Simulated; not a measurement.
# Ta (Im-3m) as a conductor: channels at the Fermi level, part 2 of 2

Wanted: the ballistic conductance of Ta (Im-3m) along low-index directions, as a figure of merit for narrow wires.

unnamed code; plane-wave DFT, RPBE, PAW files; ballistic transport by layer matching (Landauer), zero bias.

So far, lead conductance per cell (G₀): step 3 (current along the normal of (100)) 2.54.

### Step 5. Current along the normal of (111)

System of this step: Ta. The structure is cubic, space group Im-3m (No. 229). The conventional cell has a = 3.303 Å, b = 3.303 Å, c = 3.303 Å, α = 90.00°, β = 90.00°, γ = 90.00°. Ta has 8 Ta at 2.86 Å nearest. built on the (1 1 1) plane.

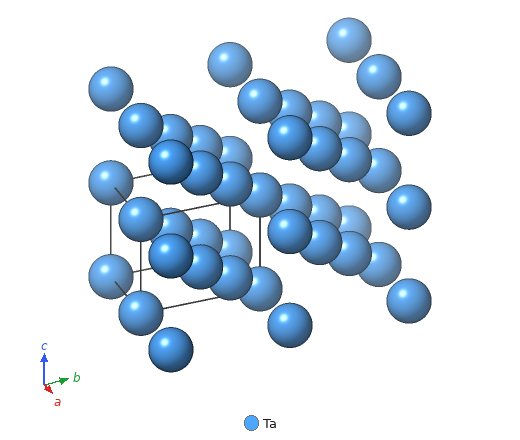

The cell of this step (tantalum blue). 2×2×2 cells are drawn. Some periodic images of atoms are drawn too.

Contents of input.yaml:

```yaml
crystal:
  lattice:
    - [4.6705251426, 0.0, 0.0]
    - [-2.3352625713, 4.0447934225, 0.0]
    - [0.0, 0.0, 2.8601008575]
  atoms:
    - { symbol: Ta, position: [0.0, 0.0, 0.0] }
    - { symbol: Ta, position: [0.3333333333, 0.6666666667, 0.3333333333] }
    - { symbol: Ta, position: [0.6666666667, 0.3333333333, 0.6666666667] }
hamiltonian:
  xc: rpbe
scf:
  occupations: { method: fermi_dirac, width: 0.05 }
kpoints:
  mp_grid: { grid: [10, 10, 14] }
output:
  transmission:
    leads: [[0, 0]]
    kmesh: [20, 20]
    e_range: [-0.27, 0.27]
    de: 0.036
```

On the command line:

```
> dft run input.yaml --threads 2 --pin off --max-ram 4096MiB --backend cpu --events-out ev --progress --plain --runs-dir out
```

Numbers of over 12 decimals in the logs are rounded to 6 here.

The log of the run:

```text
[...]
Crystal: 3 atoms, lattice volume = 54.031 Å³
Basis set: ecut = 420 eV, 1071 PW (Γ)
Bands: 24, of which v1, the nominal top of the filled ones, is band 20 counted from 1 (19 counted from 0)
Symmetry: 36 space group operations
[...]
k-points: 160 of 1400
[...]
SCF iter   1: F=—  HF=-29834.395241 eV  |F-HF|=—  |Δ(HF+E_count)|=         —  Δρ=2.77e-3  dr2=1.36e-3  ethr=1.77e-3  ⟨swp⟩=4.7  Hψ=16070  notcnv=0
[...]
SCF iter   6: F=-29834.396163 eV  HF=-29834.396163 eV  |F-HF|=6.18e-11  |Δ(HF+E_count)|=   5.40e-8  Δρ=7.53e-7  dr2=1.04e-10  ethr=1.39e-10  ⟨swp⟩=1.0  Hψ=11331  notcnv=0
SCF 1 converged in 6 iterations: F = -29834.396163 eV  dr2 = 1.04e-10
[...]
transmission: 30 of 264 steps passed
transmission: 54 of 264 steps passed
[...]
transmission: 264 of 264 steps passed
SCF converged after 6 iterations
Free energy (F): -29834.396163 eV
[...]
Internal energy: -29834.365692 eV  (E = F + TS)
E sigma→0 (E₀):  -29834.380927 eV
Entropy (-TS):   -0.030471 eV (-10.157 meV/atom)
Fermi energy:    18.743263 eV
[...]
--- Band table (eV; the first three rows and the last of 160) ---
  k-point 0: bands = [... 16 lower, 17.6995, 17.6995, 17.6995, 19.4840, 19.4853, 19.4853, 22.7653, 22.7653]
  k-point 1: bands = [... 16 lower, 17.3862, 17.8071, 17.8071, 19.4072, 19.4072, 19.6593, 22.6841, 22.6841]
  k-point 2: bands = [... 16 lower, 17.4924, 17.7475, 17.7475, 19.1630, 19.1630, 20.1845, 22.5366, 22.5366]
  k-point 159: bands = [... 16 lower, 18.1556, 18.1556, 18.3972, 18.3972, 18.9352, 20.4830, 21.0435, 21.0435]
--- Transmission ---
  basis      : 163 plane waves across, 6 finite elements along
  points     : 44, standing for a mesh of 20 x 20
[...]
crystal 0  : Ta3, at the sites [0, 0], period 2.8601 Å: whole cells are its period
[...]
filled         : 16.2 meV over the level at which it is neutral
    channels       : 4.162500e0 a spin
[...]
```

The job ended after 5.9 min (2 threads of Arm Neoverse V1, shared host; peak memory 0.42 GiB).

This step gave:

- free energy: -29834.3962 eV
- energy at zero smearing: -29834.3809 eV
- Fermi energy: 18.74 eV
- cell area: 18.89 Å²
- ballistic conductance of the lead: 1.73e15 S/m²
- estimated errors of the lead's conductance: 0, 2.5, 1 % (band edges, k-mesh, distance from neutral)
- lead conductance per cell: 4.216 G₀

Per spin. The open channels, zone mean, lead by energy, zero at the Fermi level:

```csv
energy (eV),"open channels, zone mean, lead"
-0.270,5.03
-0.234,5.00
-0.198,4.96
-0.162,4.85
-0.126,4.69
-0.090,4.49
-0.054,4.27
-0.018,4.30
0.018,4.16
0.054,4.07
0.090,3.89
0.126,3.82
0.162,3.73
0.198,3.67
0.234,3.55
0.270,3.37
```

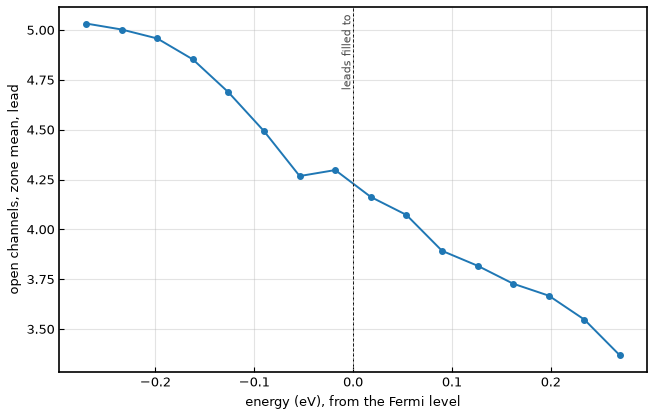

Open channels, zone mean, lead against energy.

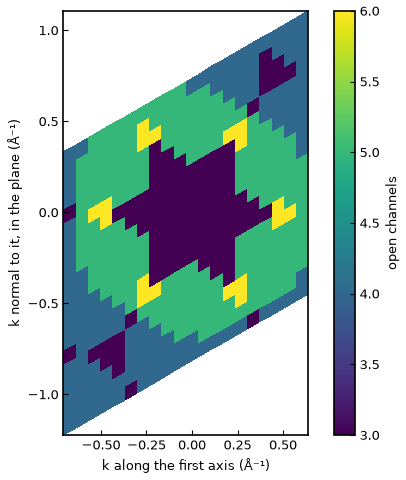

Open channels over k1 and k2. At -0.0180 eV from the Fermi level (the log's summary may quote the solved energy on the other side of it).

K parallel (0, 0); listed up to 1.5 Å⁻¹. Im kz of the slowest decaying states against energy, zero at the Fermi level:

```csv
energy (eV),decay 1 (Å⁻¹),decay 2 (Å⁻¹),decay 3 (Å⁻¹),decay 4 (Å⁻¹)
-0.270,0.244,0.377,0.400,1.04
-0.234,0.249,0.370,0.408,1.04
-0.198,0.253,0.363,0.417,1.03
-0.162,0.257,0.356,0.425,1.02
-0.126,0.261,0.349,0.432,1.02
-0.090,0.264,0.342,0.439,1.01
-0.054,0.268,0.334,0.447,1.00
-0.018,0.272,0.327,0.453,0.995
0.018,0.275,0.319,0.460,0.988
0.054,0.278,0.311,0.466,0.981
0.090,0.281,0.302,0.472,0.973
0.126,0.285,0.294,0.478,0.966
0.162,0.285,0.288,0.484,0.958
0.198,0.276,0.290,0.489,0.950
0.234,0.267,0.293,0.495,0.942
0.270,0.257,0.296,0.500,0.934
```

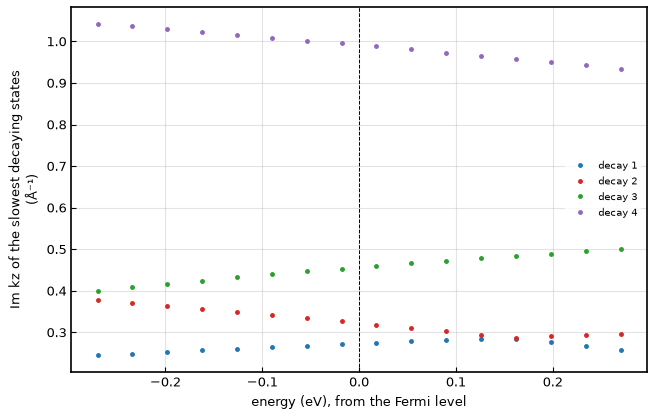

Im kz of the slowest decaying states, plotted against energy.

The ballistic conductance of the lead is 1.7e15 S/m², 1.2 % under the 1.7e15 S/m² of the last finished run, within the error estimates, leads' steps apart, of 3.7 and 2.5 %.

### Step 6. Current along the normal of (221)

System of this step: Ta. It takes space group Im-3m (No. 229, cubic). Conventional cell: a = 3.303 Å, b = 3.303 Å, c = 3.303 Å, α = 90.00°, β = 90.00°, γ = 90.00°. Nearest to Ta lie 8 Ta at 2.86 Å. built on the (2 2 1) plane.

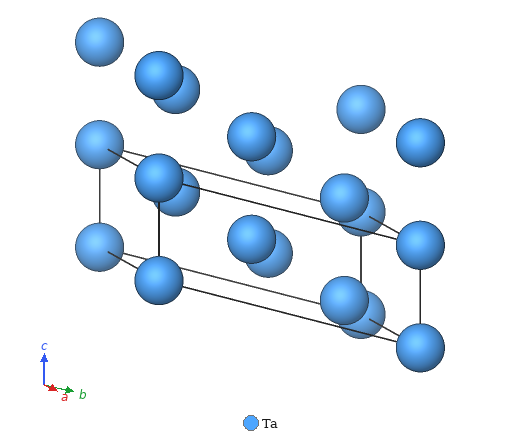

The cell of this step (tantalum blue). 1×1×2 cells are drawn. Some periodic images of atoms are drawn too.

Contents of input.yaml:

```yaml
crystal:
  lattice:
    - [4.6705251426, 0.0, 0.0]
    - [2.3352625713, 7.0057877138, 0.0]
    - [0.0, -0.7784208571, 2.7521333333]
  atoms:
    - { symbol: Ta, position: [0.0, 0.0, 0.0] }
    - { symbol: Ta, position: [0.6, 0.8, 0.2] }
    - { symbol: Ta, position: [0.2, 0.6, 0.4] }
    - { symbol: Ta, position: [0.8, 0.4, 0.6] }
    - { symbol: Ta, position: [0.4, 0.2, 0.8] }
hamiltonian:
  xc: rpbe
scf:
  occupations: { method: fermi_dirac, width: 0.05 }
kpoints:
  mp_grid: { grid: [9, 6, 14] }
output:
  transmission:
    leads: [[0, 0]]
    kmesh: [20, 12]
    e_range: [-0.27, 0.27]
    de: 0.036
```

The log of the run:

```text
Warning: crystal.symmetry: narrowed to the stabiliser of the k-point mesh — unitary ops 20 → 10; excluded 10 operations that carry a point of the 9×6×14 mesh (shift [0, 0, 0]) off the mesh (the run samples exactly the mesh kpoints.mp_grid names, as under crystal.symmetry.detect: false, and its converged state has the mesh's symmetry, not the crystal's; ε∞, the Born charges and the force constants of a linear response (`dielectric:` by the response, `phonons.method: dfpt`) are averaged over those of the crystal's operations that the state keeps within a tolerance, where `mesh_tensors`, `unaveraged_element` or `gamma_mean_max_change_ev_ang2` stands beside them; [rest of the remark cut]
Engine: dft, aarch64-unknown-linux-gnu
Pseudopotentials: kind: paw
Pseudopotential: Ta, paw, valence charge 13, recommended cutoff 420 eV (normal), Ta.paw
Functional definition: RPBE
  parameter kappa = 0.804
  parameter beta = 0.066725
  exchange = rpbe_x(kappa = kappa, mu = beta*pi^2/3)
  correlation = pbe_c(beta = beta)
Crystal: 5 atoms, lattice volume = 90.052 Å³
Basis set: ecut = 420 eV, 1775 PW (Γ)
Bands: 39, of which v1, the nominal top of the filled ones, is band 33 counted from 1 (32 counted from 0)
Symmetry: 10 space group operations
k-points: 380 of 756
Non-local potential: Ta, projectors of the file, l = 0: 3, l = 1: 2, l = 2: 2, l = 3: 1
PAW form: soft (Blöchl's): semilocal exchange-correlation on the pseudo side does not see the compensation charge
PAW frozen core: Ta, regenerated for the run's functional, and the local potential with it (the file was generated under x = pbe(κ = 0.804, μ = 0.219515), c = pbe(β = 0.066725))
PAW one-centre angular grid: Ta, 590 points (default); XC on 64 Gauss nodes
Initial density: superposition of atomic densities (neutral atoms: chi_scale 0, normalization atom), corrected by the library's trained network
Initial wavefunctions: pseudopotential atomic-orbital guess
Functional: x = rpbe, c = pbe(β = 0.066725)
SCF iter   1: F=—  HF=-49723.991240 eV  |F-HF|=—  |Δ(HF+E_count)|=         —  Δρ=2.78e-3  dr2=2.39e-3  ethr=1.77e-3  ⟨swp⟩=4.8  Hψ=56549  notcnv=0  defer=15
preconditioner: auto → Kerker (q_TF=auto, 2.584 Å⁻¹)  [metal: Δε(μ)=0.001 eV  Ē_g=4.160 eV  σ=0.050 eV  W_gap=0.01  n_scr=22 (ndim 8)  ℏωp=19.6 eV  f_vac=0.000  D(μ)=6.02/eV (n_scr^D=60)]
SCF iter   2: F=—  HF=-49723.991747 eV  |F-HF|=—  |Δ(HF+E_count)|=   5.07e-4  Δρ=1.70e-3  dr2=1.02e-3  ethr=3.68e-6  ⟨swp⟩=2.0  Hψ=29957  notcnv=0  defer=51
SCF iter   3: F=—  HF=-49723.992537 eV  |F-HF|=—  |Δ(HF+E_count)|=   7.90e-4  Δρ=2.08e-4  dr2=2.47e-5  ethr=1.58e-6  ⟨swp⟩=2.8  Hψ=27748  notcnv=0  defer=51
SCF iter   4: F=—  HF=-49723.992516 eV  |F-HF|=—  |Δ(HF+E_count)|=   2.10e-5  Δρ=3.25e-5  dr2=4.69e-7  ethr=3.80e-8  ⟨swp⟩=2.0  Hψ=24962  notcnv=0  defer=51
iter 5 did not close the SCF: its close was put off for the readings that it lacked (scf_convergence_deferred on its scf_iter line)
SCF iter   5: F=-49723.992516 eV  HF=-49723.992516 eV  |F-HF|=1.69e-8  |Δ(HF+E_count)|=   3.08e-8  Δρ=7.42e-6  dr2=8.52e-9  ethr=7.21e-10  ⟨swp⟩=1.7  Hψ=19614  notcnv=0  defer=51
SCF iter   6: F=-49723.992516 eV  HF=-49723.992516 eV  |F-HF|=3.64e-11  |Δ(HF+E_count)|=   1.96e-8  Δρ=9.31e-7  dr2=3.70e-10  ethr=1.31e-11  ⟨swp⟩=2.7  Hψ=44515  notcnv=0
SCF 1 converged in 6 iterations: F = -49723.992516 eV  dr2 = 3.70e-10
[...]
transmission: 52 of 488 steps passed
transmission: 100 of 488 steps passed
[...]
transmission: 392 of 488 steps passed
WARN: the run was ended behind the SCF: a stop after 412 completed steps of the transmission. The result of record stands; what else was asked for is given out only as far as it was finished by then, or is formed of that. The run will not end as completed
SCF converged after 6 iterations
Free energy (F): -49723.992516 eV
Harris-Foulkes:  -49723.992516 eV  (|F-HF|=3.64e-11)
Internal energy: -49723.942232 eV  (E = F + TS)
E sigma→0 (E₀):  -49723.967374 eV
Entropy (-TS):   -0.050284 eV (-10.057 meV/atom)
Fermi energy:    18.736240 eV
--- Per-component energies (eV) ---
  E_band       = -511.582652
  E_kinetic    = 1831.809398
  E_local      = -2732.960407  (includes V_loc(G=0)·N_el)
  E_nonlocal   = 70.003717
  E_hartree    = 950.582449
  E_xc         = -1094.534797
  E_vxc        = -1020.552367  (∫ρ·V_xc dr)
  E_paw        = -42044.647051  (= ΣΔE_a)
  E_vpaw       = -561.047750  (= ΣTr[D̂ρ^β])
  E_aug_tail   = 0.000810  (compensation charges beyond the density's cutoff)
  E_ewald      = -6704.057217
  E_core_change = -0.139133  (= ΣΔE_core)
  E_smearing   = -0.050284  (= −TS)
  E_closure    = 0.000000  (closes the sum)
  Σ components = -49723.992516   (vs F -49723.992516, Δ=0.00e0)
--- Band table (eV; the first three rows and the last of 380) ---
  k-point 0: bands = [... 29 lower, 18.0844, 18.0844, 18.7633, 18.7633, 19.4831, 19.4858, 19.4862, 21.9266, ... 2 higher]
  k-point 1: bands = [... 29 lower, 17.8081, 18.1497, 18.5700, 19.0511, 19.3856, 19.4291, 19.6615, 21.0892, ... 2 higher]
  k-point 2: bands = [... 29 lower, 17.9670, 18.0292, 18.9359, 19.0989, 19.1679, 19.2277, 20.1928, 20.3520, ... 2 higher]
  k-point 379: bands = [... 29 lower, 18.0342, 18.3853, 18.4265, 18.6927, 18.9230, 19.7253, 20.9012, 21.9682, ... 2 higher]
Error: SIGTERM received: cancelled by the caller after 412 completed steps of the transmission, in an analysis behind the self-consistent cycle: that cycle's result was reported, and what else the deck asks for behind it is given out only as far as it was finished by then, or is formed of that: a resume of the run directory makes the rest
```

Wall time 59 min (2 threads); peak memory 0.99 GiB.

The run was cut off at the time limit after its SCF cycle had converged; no result of it is taken.

The program's message: “Error: SIGTERM received: cancelled by the caller after 412 completed steps of the transmission, in an analysis behind the self-consistent cycle: that cycle's result was reported, and what else the dec …”

### Step 7. Sums over the Fermi surface

This step: plane-wave DFT, RPBE, PAW files; ballistic transport by layer matching (Landauer), zero bias; Drude sums at 300 K from the states by energy.

This step gave:

```
neutral level                                   : -0.01179 eV from the run's Fermi level
DOS at the Fermi level                          : 1.285 states/eV a cell
DOS at the Fermi level per atom                 : 1.285 states/eV an atom
plasma energies                                 : 8.833, 8.833, 8.833 eV
r.m.s. Fermi speed                              : 647044 m/s
resistivity × relaxation time, principal values : 6.27e-22, 6.27e-22, 6.27e-22 Ω m s
resistivity × relaxation time                   : 6.27e-22 Ω m s
```

Conductivity over relaxation time, 300 K, Cartesian axes of the cell (S/(m s)):

```
1594710000000000065536                  -3010                   3010
                 -3010 1594710000000000065536                   3010
                  3010                   3010 1594710000000000065536
```

Table of density of states, thermal kernel of 300 K by energy, zero at the neutral level; read off at these points:

```csv
energy (eV),"density of states, thermal kernel of 300 K (states/eV a cell)"
-1.50,2.02
-1.40,2.47
-1.30,2.04
-1.15,1.52
-0.95,1.33
-0.80,1.34
-0.60,1.41
-0.45,1.56
-0.30,2.04
-0.25,1.94
-0.10,1.50
0.00,1.28
0.10,1.15
0.25,0.994
0.45,0.843
0.60,0.750
0.80,0.385
0.95,0.336
1.15,0.312
1.30,0.303
1.50,0.295
```

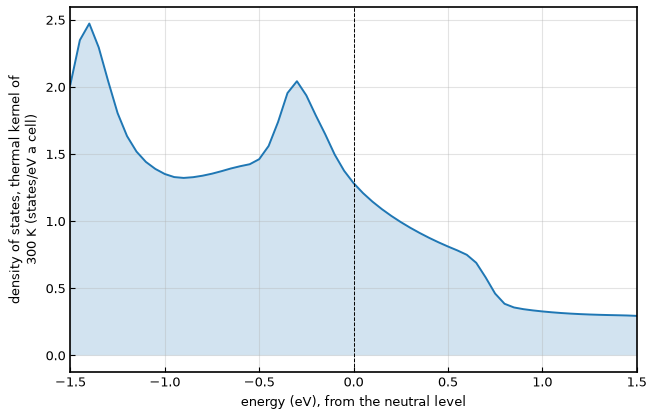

Density of states, thermal kernel of 300 K against energy.

The squared plasma energy, xx = yy = zz by chemical potential, zero at the neutral level:

```csv
chemical potential (eV),"squared plasma energy, xx = yy = zz (eV²)"
-1.4,39.6
-1.2,46.3
-1.0,50.7
-0.8,55.5
-0.6,56.9
-0.4,65.2
-0.2,79.6
0.0,78.0
0.2,71.8
0.4,63.0
0.6,52.0
0.8,42.4
1.0,38.0
1.2,35.8
1.4,35.7
```

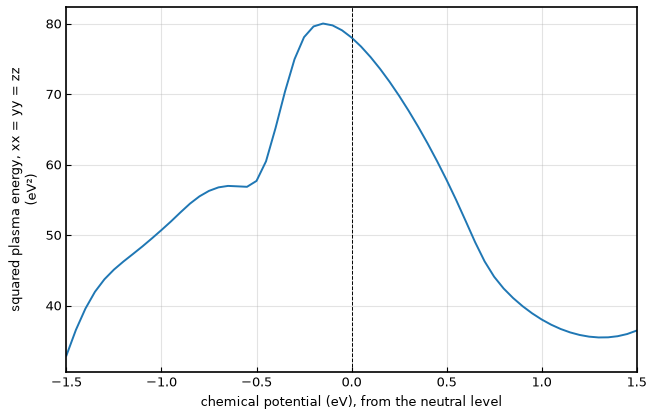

Squared plasma energy, xx = yy = zz against chemical potential.

The last column is rho x lambda for a spherical Fermi surface alone. Sharvin, by row:

```csv
run,G per area (S/m²),0.75 / (G per area) (Ω m²)
hkl100,1.80e15,4.16e-16
hkl110,1.75e15,4.29e-16
hkl111,1.73e15,4.34e-16
```

### Step 8. Outcome

```yaml
sharvin_conductance_along_the_normal_of_100: 1.8e15 S/m²
sharvin_conductance_along_the_normal_of_110: 1.7e15 S/m²
sharvin_conductance_along_the_normal_of_111: 1.7e15 S/m²
dos_at_the_fermi_level_per_atom: 1.28 states/eV an atom
r_m_s_fermi_speed: 6.5e5 m/s
resistivity_x_relaxation_time: 6.3e-22 Ω m s
```

**Reading.** Ta (Im-3m) conducts ballistically at 1.7 to 1.8×10¹⁵ S/m², above copper's free-electron value, G0 k_F²/4π = 1.14×10¹⁵ S/m² for k_F = 1.36 Å⁻¹. The mean over these directions is 1.8×10¹⁵ S/m²; for a spherical Fermi surface 3/(4 G/A) would give ρλ = 4.3×10⁻¹⁶ Ω m², and narrow wires want a small ρλ. The best direction conducts 4.2 % more than the worst; with an error estimate of up to 3.7 % on each value, that isn't resolved. This Fermi surface has several sheets, so the spherical formula is a guide alone. Not obtained: the (221) direction, whose run ended before the conductance. With the measured resistivity, 13.5 µΩ cm at 300 K (CRC Handbook of Chemistry and Physics, 84th ed., 2003, Electrical Resistivity of Pure Metals), ρτ gives a relaxation time of 4.6 fs and a mean free path near 3.0 nm. A ballistic conductance counts channels; it says nothing of how often electrons scatter. Spin-orbit coupling is left out, which matters for Ta.

[Logs are printed without paths, hosts, clocks, repeated set-up lines and the standing remarks that a program may print on its own settings, such as how far it seeks lower states.]

[Hosts, paths, dates, database ids (printed as entryN), source tags and the programs' standing remarks are cut or masked in the printed files.]
